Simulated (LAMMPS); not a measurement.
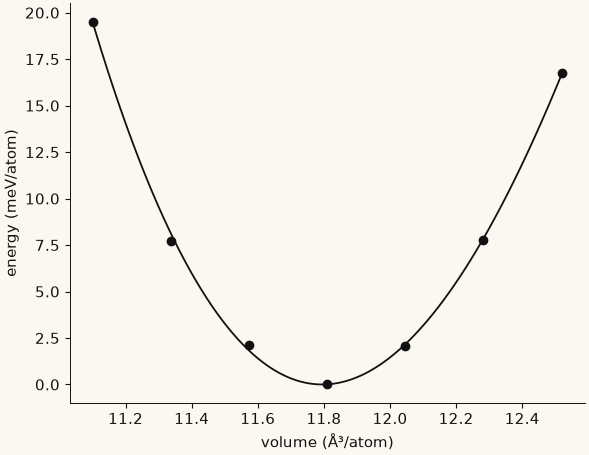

Plotted: energy against volume for Cu, space group Fm-3m (No. 225).

Cell as given: a = 2.556 Å, b = 2.556 Å, c = 2.556 Å, α = 60.00°, β = 60.00°, γ = 60.00°; 1 atom.

Method: interatomic potential or force field; energies at scaled volumes of the given cell, shape and fractions fixed unless a setting frees them, counted from the fit's minimum, third-order Birch-Murnaghan fit (LAMMPS 22 Jul 2025 update 4).

```tsv
setting	value
method	EAM
potentials	AlCu.eam.alloy
```

> Give the fitted equation-of-state parameters.

A third-order Birch–Murnaghan fit gives V0 = 11.79 Å³/atom, B0 = 135 GPa and B′ = 5.0.

Time and hardware: a run of the LAMMPS calculation behind this took 0.1 s of wall time on one thread of Arm Neoverse V1. The command was `lmp -in in.lammps -log none -nocite`. The host was shared with other jobs, which can slow a run.
